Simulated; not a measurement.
**Run report: CH6N2Si, single-point calculation**

CH6N2Si, computed with RKS wB97M-V/def2-TZVPPD.

The geometry: rigid move from PBE0-D4/def2-TZVP.

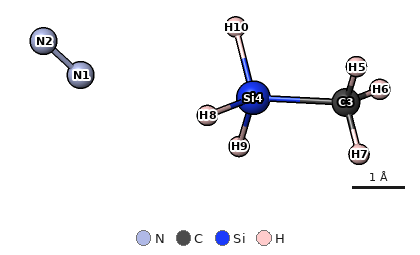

*The input geometry (ball-and-stick view, seen at a tilt; atoms are numbered from 1 in the order of the input).*

Bond lengths as drawn: C–H 1.09 Å, C–Si 1.87 Å, H–Si 1.49 Å and N–N 1.09 Å.

### Input
```yaml
crystal:
  periodic: [false, false, false]
  atoms:
    - {symbol: N, position_ang: [-0.034169, 0.630004, -3.482823]}
    - {symbol: N, position_ang: [-0.625361, 0.108073, -4.234487]}
    - {symbol: C, position_ang: [0.030018, -0.300694, 1.744669]}
    - {symbol: Si, position_ang: [0.101141, 0.128069, -0.075024]}
    - {symbol: H, position_ang: [-0.682674, -1.108230, 1.926077]}
    - {symbol: H, position_ang: [-0.279830, 0.564277, 2.335291]}
    - {symbol: H, position_ang: [1.008745, -0.624584, 2.105513]}
    - {symbol: H, position_ang: [0.521662, -1.053795, -0.875838]}
    - {symbol: H, position_ang: [1.072183, 1.227780, -0.319962]}
    - {symbol: H, position_ang: [-1.234736, 0.566675, -0.562817]}
basis:
  gaussian: {orbitals: "def2-TZVPPD.json"}
hamiltonian: {xc: {name: wB97M-V}}
```

Launch command:
```bash
dft run in.yaml --threads 4 --pin off --events-out ev --progress --plain --max-ram 9574MiB
```

### What the program printed
```
Functional definition: wB97M-V
  name "wB97M-V"
  cite "Mardirossian & Head-Gordon, J. Chem. Phys. 144, 214110 (2016) doi:10.1063/1.4952647"
  cite "Becke, J. Chem. Phys. 107, 8554 (1997) doi:10.1063/1.475007"
  cite "Vydrov & Van Voorhis, J. Chem. Phys. 133, 244103 (2010) doi:10.1063/1.3521275"
  # Of w^i u^j: cxij and so on, Table III.
  parameter omega = 0.3/bohr
  parameter cx = 0.15
  parameter cx01 = 1.007
  parameter cx10 = 0.259
  parameter css00 = 0.443
  parameter css04 = -1.437
  parameter css10 = -4.535
  parameter css20 = -3.390
  parameter css43 = 4.278
  parameter cos00 = 1.000
  parameter cos10 = 1.358
  parameter cos20 = 2.924
  parameter cos21 = -8.812
  parameter cos60 = -1.390
  parameter cos61 = 9.142
  parameter b = 6.0
  parameter c = 0.01
  gx(w, u) = 1 - cx + cx01*u + cx10*w
  gss(w, u) = css00 + css04*u^4 + css10*w + css20*w^2 + css43*w^4*u^3
  gos(w, u) = cos00 + cos10*w + (cos20 + cos21*u)*w^2 + (cos60 + cos61*u)*w^6
  exchange = spin_sum(e_x_unif_sr(omega)*gx(b97_w, b97_u_x)) + cx*exact_x_sr(omega) + exact_x_lr(omega)
  correlation = spin_sum(e_c_pw_mod_same_spin*gss(b97_w, b97_u_same))
      + integral(e_c_pw_mod_opposite_spin*gos(b97_w_opposite, b97_u_opposite)) + vv10(b, c)
1196 factors; their error is unknown
351 factors; integrals over basis functions are off by at most 1.5e-5 eV
mean field evaluation 1: about -11989.5112 eV, gradient 3.8e1 eV
mean field evaluation 2: about -11990.9667 eV, gradient 2.7e1 eV
mean field evaluation 4: about -11992.6180 eV, gradient 9.2e-1 eV
mean field evaluation 8: about -11992.6256 eV, gradient 4.7e-2 eV
mean field -11992.62564876 eV, -440.7208636982 hartree, gradient 1.5e-5 eV, S^2 0.000000; 0 other end points of the search recorded, 0 dependent functions left out
reference -11992.62570989 eV, -440.7208659448 hartree; 20, 20 occupied and 241, 241 virtual orbitals, 1196 factors
Total energy: -11992.62570989 eV, -440.7208659448 hartree
```

### Key numbers

| quantity | value |
| --- | --- |
| outcome | converged |
| total energy | −11992.6257 eV |
| SCF solution under orbital rotations | stable |
| hardware | 4 threads of Arm Neoverse V2, 23 GiB of memory available, shared host |
| wall time | 7 s (CPU time 26 s) |
| peak memory | 0.63 GiB |
